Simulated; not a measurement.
# BCl2(NCO) (CBCl₂NO): trial inputs and their diagnosis

Aim: try 2 inputs for BCl2(NCO) (CBCl₂NO) as typed, read how each ends, and find what has to change.

Computed with an electronic-structure code, Gaussian basis. Level: the settings change from run to run.

### 1 The relaxed structure

The structure was relaxed beforehand with r2SCAN-D4/def2-SVP.

6 atoms, charge 0, spin multiplicity 1.

Atoms are counted from 1 here; the program's logs count them from 0.

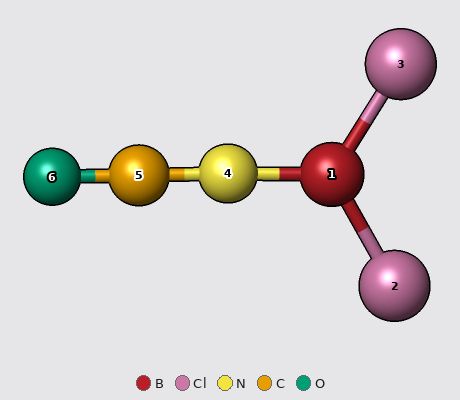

The structure; boron red, chlorine pink, nitrogen yellow, carbon amber, oxygen teal; atoms are numbered from 1 in the order of the file.

### 2 Input 1

in.yaml

```yaml
crystal:
  periodic: [false, false, false]
  atoms:
    - {symbol: B, position_ang: [0.495418, 0.869007, -0.002490]}
    - {symbol: Cl, position_ang: [2.252549, 0.859574, 0.036984]}
    - {symbol: Cl, position_ang: [-0.359023, 2.403957, -0.041329]}
    - {symbol: N, position_ang: [-0.218694, -0.336660, -0.002764]}
    - {symbol: C, position_ang: [-0.799796, -1.388070, 0.002391]}
    - {symbol: O, position_ang: [-1.370453, -2.407819, 0.007208]}
basis:
  gaussian: {orbitals: def2-mTZVPP}
hamiltonian: {xc: {name: HF}}
correlation: {method: mp2, frozen_orbitals: {B: 9}}
scf: {omitted_lower_state_checks: [starts]}
```

Run with:

```sh
$ dft run in.yaml --threads 4 --pin off --events-out ev --progress --plain --max-ram 3916MiB
```

Output:

```text
Functional definition: HF
  name "HF"
  cite "Fock, Z. Phys. 61, 126 (1930) doi:10.1007/BF01340294"
  parent pbe
  exchange = exact_x
  correlation = 0
these checks for a lower state are left out or cut short: starts
Error: "frozen_orbitals" has no count for Cl
```

Wall time 0.05 s (4 threads of Arm Neoverse V2, shared host).

What is wrong: The program refused the input. Frozen orbitals are typed for one element alone, and the program wants a count for each. Fix: leave frozen_orbitals out, or give every element a count that its core really has.

### 3 Input 2

in.yaml

```yaml
crystal:
  periodic: [false, false, false]
  atoms:
    - {symbol: B, position_ang: [0.495418, 0.869007, -0.002490]}
    - {symbol: Cl, position_ang: [2.252549, 0.859574, 0.036984]}
    - {symbol: Cl, position_ang: [-0.359023, 2.403957, -0.041329]}
    - {symbol: N, position_ang: [-0.218694, -0.336660, -0.002764]}
    - {symbol: C, position_ang: [-0.799796, -1.388070, 0.002391]}
    - {symbol: O, position_ang: [-1.370453, -2.407819, 0.007208]}
basis:
  gaussian: {orbitals: def2-TZVPPP, final_grid: {core_spheres: 20, valence_spheres: 16, degree: 47}}
hamiltonian: {xc: {name: PBEsol}}
scf: {omitted_lower_state_checks: [starts]}
```

Launched as before.

Output:

```text
Error: <dir> can't be read: No such file or directory (os error 2)
```

It took 0.05 s on 4 threads of Arm Neoverse V2, shared host.

Diagnosis: The run ended at the input check. It says: «<dir> can't be read: No such file or directory (os error 2)» No basis of that name is known. The cure: name a listed orbital basis.

### 4 How the tries ended

```csv
input,level,ended,cause,time
1,MP2/def2-mTZVPP,refused,"frozen orbitals are typed for one element alone, and the program wants a count for each",0.05 s
2,PBEsol/def2-TZVPPP,refused,no basis of that name is known,0.05 s
```

2 refused. A refusal costs next to no computing time.
